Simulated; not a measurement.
Consider TaC.

```
CELL_PARAMETERS angstrom
3.70805 0.00000 0.00000
-1.85403 3.21127 0.00000
0.00000 0.00000 4.42285
ATOMIC_POSITIONS crystal
Ta 0.66667 0.33333 0.25000
Ta 0.33333 0.66667 0.75000
C 0.66667 0.33333 0.75000
C 0.33333 0.66667 0.25000
```

Space group P6₃/mmc; a structure from a database of computed crystals, not necessarily the ambient phase; a generated structure, not necessarily the stable one.

Theory: DFT PBE, scalar-relativistic, plane waves, PAW.

**Predict the valence pseudo-density and electron localisation function between the atoms.**

Ta–C (2.14 Å): ρ is about 0.72 e/Å³ halfway; the ELF peaks at about 0.80 in the valence shell of C, 0.7 Å from its nucleus, and is about 0.35 at the midpoint.
Bader's partition of the density gives Ta +1.85 and C −1.85 e.

**Metal or insulator at this level of theory?**

It is metallic or semimetallic at this level of theory: no gap opens.

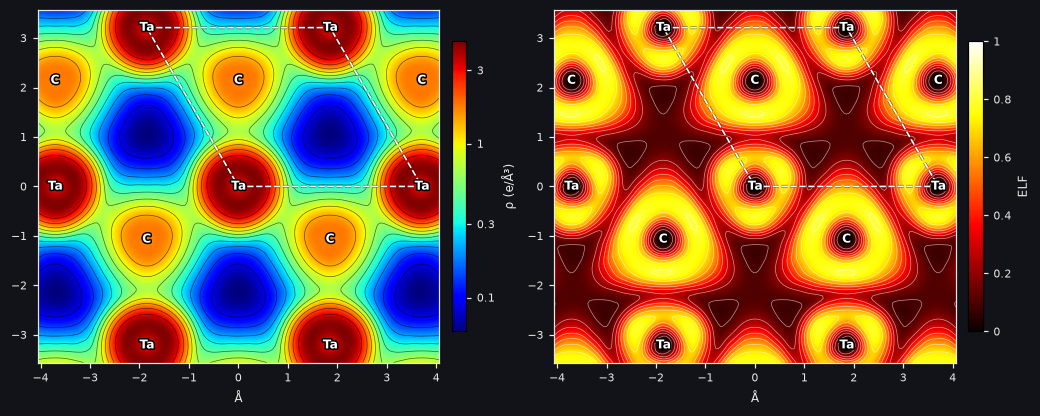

Computed valence pseudo-density and electron localisation function on the (001) plane of the conventional cell, in this order. 

Run time: the PBE single point behind this (4 atoms in its input) took 63 s on one thread of Arm Neoverse V1, with a peak memory of 0.39 GiB. Launch command: `dft run input.yaml --threads 1 --pin off --max-ram 2560MiB --backend cpu --events-out ev --progress --plain --runs-dir out`. The host was shared, so the time is rough. The program was a development build.
